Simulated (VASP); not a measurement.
# Co3O4: structure and properties in VASP, part 2 of 7

What structure and properties does r2SCAN give Co3O4, and how near are they to the measured ones? Left out of this account: 1 further run (core levels: core levels are not valid at this level). The start is a cell from a database of measured crystal structures.

VASP 6.6.1; r2SCAN, spin-polarised from a ferromagnetic start; plane waves and PAW (Co, O).

So far: Starting point; Relaxing cell and atoms (r2SCAN).

## 2. Relaxing cell and atoms (r2SCAN) (continued)

From OUTCAR (step 2):

```text
ion  position               nearest neighbor table
   1  0.750  0.750  0.750-   7 1.93   9 1.93  11 1.93  13 1.93
   2  0.500  0.500  0.500-  12 1.93  10 1.93   8 1.93  14 1.93
   3  0.125  0.125  0.125-   8 1.92   9 1.92  10 1.92  11 1.92  13 1.92  14 1.92   4 2.86   5 2.86
                             6 2.86   5 2.86   6 2.86   4 2.86
   4  0.625  0.125  0.125-   9 1.92  10 1.92  13 1.92  14 1.92   7 1.92  12 1.92   3 2.86   5 2.86
                             6 2.86   3 2.86   5 2.86   6 2.86
   5  0.125  0.125  0.625-   8 1.92  10 1.92  11 1.92  13 1.92  12 1.92   7 1.92   3 2.86   3 2.86
                             4 2.86   6 2.86   6 2.86   4 2.86
   6  0.125  0.625  0.125-   8 1.92   9 1.92  11 1.92  14 1.92  12 1.92   7 1.92   3 2.86   5 2.86
                             3 2.86   4 2.86   5 2.86   4 2.86
   7  0.888  0.888  0.888-   4 1.92   5 1.92   6 1.92   1 1.93
   8  0.915  0.362  0.362-   5 1.92   6 1.92   3 1.92   2 1.93
   9  0.888  0.888  0.335-   4 1.92   6 1.92   3 1.92   1 1.93
  10  0.362  0.915  0.362-   4 1.92   5 1.92   3 1.92   2 1.93
  11  0.335  0.888  0.888-   5 1.92   6 1.92   3 1.92   1 1.93
  12  0.362  0.362  0.362-   4 1.92   5 1.92   6 1.92   2 1.93
  13  0.888  0.335  0.888-   4 1.92   5 1.92   3 1.92   1 1.93
  14  0.362  0.362  0.915-   4 1.92   6 1.92   3 1.92   2 1.93

  LATTYP: Found a face centered cubic cell.
 ALAT       =     8.0837000000

 Subroutine GETGRP returns: Found 48 space group operations
 (whereof 24 operations were pure point group operations)

The static configuration has the point symmetry T_d .
 The point group associated with its full space group is O_h .

 Found      8 irreducible k-points:

   k-points           NKPTS =      8   k-points in BZ     NKDIM =      8   number of bands    NBANDS=     79

   dimension x,y,z NGX =    48 NGY =   48 NGZ =   48
   dimension x,y,z NGXF=    96 NGYF=   96 NGZF=   96

   ENCUT  =  520.0 eV  38.22 Ry    6.18 a.u.  10.63 10.63 10.63*2*pi/ulx,y,z

   NELECT =     102.0000    total number of electrons

 k-points in reciprocal lattice and weights: Automatic mesh
   0.00000000  0.00000000  0.00000000       0.016
   0.25000000  0.00000000  0.00000000       0.125
   0.50000000  0.00000000  0.00000000       0.062
   0.25000000  0.25000000  0.00000000       0.094
   0.50000000  0.25000000  0.00000000       0.375
  -0.25000000  0.25000000  0.00000000       0.188
   0.50000000  0.50000000  0.00000000       0.047
  -0.25000000  0.50000000  0.25000000       0.094

 average (electrostatic) potential at core
       1 -86.6685       2 -86.6685       3 -86.6483       4 -86.6483       5 -86.6483
       6 -86.6483       7 -72.8180       8 -72.8180       9 -72.8180      10 -72.8180
      11 -72.8180      12 -72.8180      13 -72.8180      14 -72.8180

 E-fermi :   6.7916

 spin component 1
 k-point     1 :       0.0000    0.0000    0.0000
  band No.  band energies     occupation
    ...
     50       5.7190      1.00000
     51       5.7190      1.00000
     52       5.8534      1.00000
     53       5.8534      1.00000
     54       5.8534      1.00000
     55       8.8796      0.00000
     56       8.8797      0.00000
     57       8.8797      0.00000
     58       9.0168      0.00000
     59       9.0168      0.00000
    ...

 k-point     2 :       0.2500    0.0000    0.0000
  band No.  band energies     occupation
    ...
     50       5.7645      1.00000
     51       5.8574      1.00000
     52       5.9887      1.00000
     53       5.9887      1.00000
     54       6.1234      1.00000
     55       8.6712      0.00000
     56       8.7650      0.00000
     57       8.7650      0.00000
     58       8.8366      0.00000
     59       8.8366      0.00000
    ...

 k-point     3 :       0.5000    0.0000    0.0000
  band No.  band energies     occupation
    ...
     50       5.9415      1.00000
     51       5.9442      1.00000
     52       6.0438      1.00000
     53       6.0438      1.00000
     54       6.1993      1.00000
     55       8.4632      0.00000
     56       8.6296      0.00000
     57       8.6296      0.00000
     58       8.6383      0.00000
     59       8.6383      0.00000
    ...

 k-point     4 :       0.2500    0.2500    0.0000
  band No.  band energies     occupation
    ...
     50       5.7991      1.00000
     51       5.8238      1.00000
     52       5.9621      1.00000
     53       6.2127      1.00000
     54       6.2127      1.00000
     55       8.3557      0.00000
     56       8.6823      0.00000
     57       8.6823      0.00000
     58       8.7285      0.00000
     59       8.8861      0.00000
    ...

 k-point     5 :       0.5000    0.2500    0.0000
  band No.  band energies     occupation
    ...
     50       5.9933      1.00000
     51       6.0404      1.00000
     52       6.1188      1.00000
     53       6.2274      1.00000
     54       6.3124      1.00000
     55       8.2130      0.00000
     56       8.4058      0.00000
     57       8.4920      0.00000
     58       8.5700      0.00000
     59       8.7156      0.00000
    ...

 k-point     6 :      -0.2500    0.2500    0.0000
  band No.  band energies     occupation
    ...
     50       5.9202      1.00000
     51       5.9405      1.00000
     52       6.0146      1.00000
     53       6.1374      1.00000
     54       6.2965      1.00000
     55       8.4795      0.00000
     56       8.5774      0.00000
     57       8.6337      0.00000
     58       8.6607      0.00000
     59       8.6724      0.00000
    ...

  Total        0.0349283      0.0349283      0.0349283      0.0000000      0.0000000     -0.0000000
  in kB        0.4293388      0.4293388      0.4293388      0.0000000      0.0000000     -0.0000000
  external PRESSURE =       0.4293388 kB  Pullay stress =       0.0000000 kB

  energy-cutoff  :      520.00
  volume of cell :      130.34
      direct lattice vectors                 reciprocal lattice vectors
    -0.000000000  4.024259291  4.024259291    -0.124246467  0.124246467  0.124246467
     4.024259291  0.000000000  4.024259291     0.124246467 -0.124246467  0.124246467
     4.024259291  4.024259291  0.000000000     0.124246467  0.124246467 -0.124246467

 POSITION                                       TOTAL-FORCE (eV/Angst)
 -----------------------------------------------------------------------------------
      6.03639      6.03639      6.03639         0.000000      0.000000      0.000000
      4.02426      4.02426      4.02426         0.000000      0.000000      0.000000
      1.00606      1.00606      1.00606         0.000000      0.000000      0.000000
      1.00606      3.01819      3.01819         0.000000      0.000000      0.000000
      3.01819      3.01819      1.00606         0.000000      0.000000      0.000000
      3.01819      1.00606      3.01819         0.000000      0.000000      0.000000
      7.14746      7.14746      7.14746         0.005198      0.005198      0.005198
      2.91319      5.13533      5.13533        -0.005198      0.005198      0.005198
      4.92532      4.92532      7.14746        -0.005198     -0.005198      0.005198
      5.13533      2.91319      5.13533         0.005198     -0.005198      0.005198
      7.14746      4.92532      4.92532         0.005198     -0.005198     -0.005198
      2.91319      2.91319      2.91319        -0.005198     -0.005198     -0.005198
      4.92532      7.14746      4.92532        -0.005198      0.005198     -0.005198
      5.13533      5.13533      2.91319         0.005198      0.005198     -0.005198
 -----------------------------------------------------------------------------------
    total drift:                                0.000000      0.000000      0.000000

  FREE ENERGIE OF THE ION-ELECTRON SYSTEM (eV)
  ---------------------------------------------------
  free  energy   TOTEN  =      -146.3191173848 eV

  energy  without entropy=     -146.3191173848  energy(sigma->0) =     -146.31911738

 reached required accuracy - stopping structural energy minimisation

 total charge
# of ion       s       p       d       tot
------------------------------------------
    1        0.372   0.482   7.129   7.983
    2        0.372   0.482   7.129   7.983
    3        0.431   0.666   7.274   8.371
    4        0.431   0.666   7.274   8.371
    5        0.431   0.666   7.274   8.371
    6        0.431   0.666   7.274   8.371
    7        1.562   3.498   0.000   5.060
    8        1.562   3.498   0.000   5.060
    9        1.562   3.498   0.000   5.060
   10        1.562   3.498   0.000   5.060
   11        1.562   3.498   0.000   5.060
   12        1.562   3.498   0.000   5.060
   13        1.562   3.498   0.000   5.060
   14        1.562   3.498   0.000   5.060
--------------------------------------------------
tot         14.963  31.610  43.352  89.926

 magnetization (x)
# of ion       s       p       d       tot
------------------------------------------
    1        0.020   0.067   2.466   2.553
    2        0.020   0.067   2.466   2.553
    3        0.004   0.007   0.054   0.064
    4        0.004   0.007   0.054   0.064
    5        0.004   0.007   0.054   0.064
    6        0.004   0.007   0.054   0.064
    7        0.006   0.051   0.000   0.057
    8        0.006   0.051   0.000   0.057
    9        0.006   0.051   0.000   0.057
   10        0.006   0.051   0.000   0.057
   11        0.006   0.051   0.000   0.057
   12        0.006   0.051   0.000   0.057
   13        0.006   0.051   0.000   0.057
   14        0.006   0.051   0.000   0.057
--------------------------------------------------
tot          0.104   0.564   5.149   5.817

[... 6 further parts left out ...]
```

CONTCAR:

```
Co3O4
   1.00000000000000
    -0.0000000000000000    4.0242592906109085    4.0242592906109085
     4.0242592906109085    0.0000000000000000    4.0242592906109085
     4.0242592906109085    4.0242592906109085    0.0000000000000000
  Co              O
     6     8
Direct
     0.7500000000000000    0.7500000000000000    0.7500000000000000
     0.5000000000000000    0.5000000000000000    0.5000000000000000
     0.1250000000000000    0.1250000000000000    0.1250000000000000
     0.6250000000000000    0.1250000000000000    0.1250000000000000
     0.1250000000000000    0.1250000000000000    0.6250000000000000
     0.1250000000000000    0.6250000000000000    0.1250000000000000
     0.8880465386483979    0.8880465386483979    0.8880465386483979
     0.9141396159452009    0.3619534613516020    0.3619534613516020
     0.8880465386483979    0.8880465386483979    0.3358603840547991
     0.3619534613516020    0.9141396159452009    0.3619534613516020
     0.3358603840547991    0.8880465386483979    0.8880465386483979
     0.3619534613516020    0.3619534613516020    0.3619534613516020
     0.8880465386483979    0.3358603840547991    0.8880465386483979
     0.3619534613516020    0.3619534613516020    0.9141396159452009
```

The magnetic state follows from one typed start and may not be the lowest. Experiment finds antiferromagnetic order in this phase (below 30 K, arxiv:0811.1386), so this ferromagnetic run describes another state. The gap is read on the k-mesh alone, so it is an upper bound where the band edges lie off the mesh. The PAW data sets were made with PBE, which is usual practice but a small mismatch for other functionals. The run keeps the 48 symmetry operations of its start, so it cannot find a distortion of lower symmetry.

The steps of the relaxation:

| step | energy less that of the first step (eV) | largest force (eV/Å) | pressure (GPa) | volume (Å³) |
| --- | --- | --- | --- | --- |
| 1 | 0.0000 | 0.0201 | -2.95 | 132.06 |
| 2 | 0.0028 | 0.1491 | 3.34 | 128.77 |
| 3 | -0.0148 | 0.0594 | -0.04 | 130.47 |
| 4 | -0.0148 | 0.0611 | 0.04 | 130.44 |
| 5 | -0.0153 | 0.0090 | 0.04 | 130.34 |

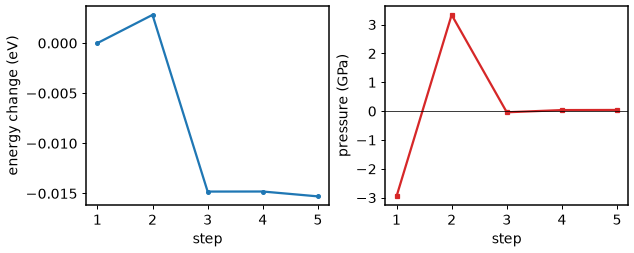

Energy and pressure along the relaxation.

| conventional cell, symmetrised | before | after | change |
| --- | --- | --- | --- |
| a (Å) | 8.084 | 8.049 | -0.4 % |
| b (Å) | 8.084 | 8.049 | -0.4 % |
| c (Å) | 8.084 | 8.049 | -0.4 % |
| volume (Å³/atom) | 9.43 | 9.31 | -1.3 % |

The relaxed structure:

```xyz
14
Lattice="0.0000 4.0243 4.0243 4.0243 0.0000 4.0243 4.0243 4.0243 0.0000" Properties=species:S:1:pos:R:3 pbc="T T T"
Co    6.0364    6.0364    6.0364
Co    4.0243    4.0243    4.0243
Co    1.0061    1.0061    1.0061
Co    1.0061    3.0182    3.0182
Co    3.0182    3.0182    1.0061
Co    3.0182    1.0061    3.0182
O     7.1475    7.1475    7.1475
O     2.9132    5.1353    5.1353
O     4.9253    4.9253    7.1475
O     5.1353    2.9132    5.1353
O     7.1475    4.9253    4.9253
O     2.9132    2.9132    2.9132
O     4.9253    7.1475    4.9253
O     5.1353    5.1353    2.9132
```

This step gave:

| Quantity | Value |
| --- | --- |
| electrons | 102 |
| bands | 79 |
| irreducible k-points | 8 |
| symmetry operations | 48 |
| free energy (TOTEN) | -146.3191 eV |
| Fermi energy | 6.792 eV |
| pressure | 0.04293 GPa |
| moment of the cell, from the last line of the log | 6 μB |
| metallic | no |
| valence top at k | 0.5, 0.25, 0 |
| conduction bottom at k | 0.5, 0.5, 0 |
| least direct gap at k | 0.5, 0.5, 0 |
| SCF cycles over all ionic steps | 59 |
| gap on the k-mesh | 1.134 eV |
| least direct gap on the k-mesh | 1.199 eV |

Spin moment in the PAW sphere by atom:

| atom | spin moment in the PAW sphere (μB) |
| --- | --- |
| Co1 | 2.55 |
| Co2 | 2.55 |
| Co3 | 0.06 |
| Co4 | 0.06 |
| Co5 | 0.06 |
| Co6 | 0.06 |
| O7 | 0.06 |
| O8 | 0.06 |
| O9 | 0.06 |
| O10 | 0.06 |
| O11 | 0.06 |
| O12 | 0.06 |
| O13 | 0.06 |
| O14 | 0.06 |

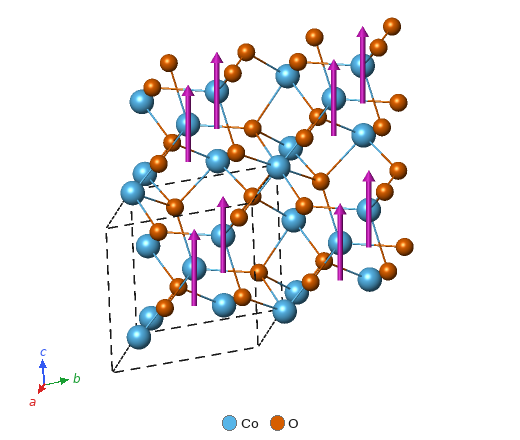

Spin moment in the PAW sphere as arrows, the longest 2.55 μB. Up and down stand for the sign. Arrows give size and sign along the axis of quantisation, drawn up and down the page. Bonds to atoms that aren't drawn are left out. 1×2×2 cells are drawn.

It ends with a largest force of 0.009 eV/Å and a pressure of 0.04 GPa. The volume lies -1.3 % from that of the database's start, which holds the thermal and zero-point expansion of its experiment.

Wall times in the study that this comes from, which may hold more runs than are used here (VASP, r2SCAN, spin-polarised, Co3O4, 14 atoms, cutoff 520 eV), all on 8 MPI ranks of Intel Xeon 6975P-C (Granite Rapids), shared host:

| run | k-mesh | runs | wall time |
| --- | --- | --- | --- |
| cell relaxation | 4×4×4 | 2 | 2.2 to 5.3 min each |
| SCF | 4×4×4 | 1 | 1.7 min |
| SCF and bands | 4×4×4 | 1 | 7.9 min |
| SCF and DOS | 6×6×6 | 1 | 2.8 min |
| finite displacements | 4×4×4 | 1 | 17 min |

(Continued in part 3 of 7.)

[Lines on the potential files, build, host, timing and source positions are cut from VASP's logs without a mark.]

[Logs are printed without paths, hosts, clocks, repeated set-up lines and the standing remarks that a program may print on its own settings, such as how far it seeks lower states.]

[Hosts, paths, dates, database ids (printed as entryN), source tags and the programs' standing remarks are cut or masked in the printed files.]

[A measured line is paired with the nearest computed mode of its activity, which favours agreement.]

[In band tables of VASP the shares of atoms and orbitals are scaled to a sum of 1 inside the atoms' spheres.]
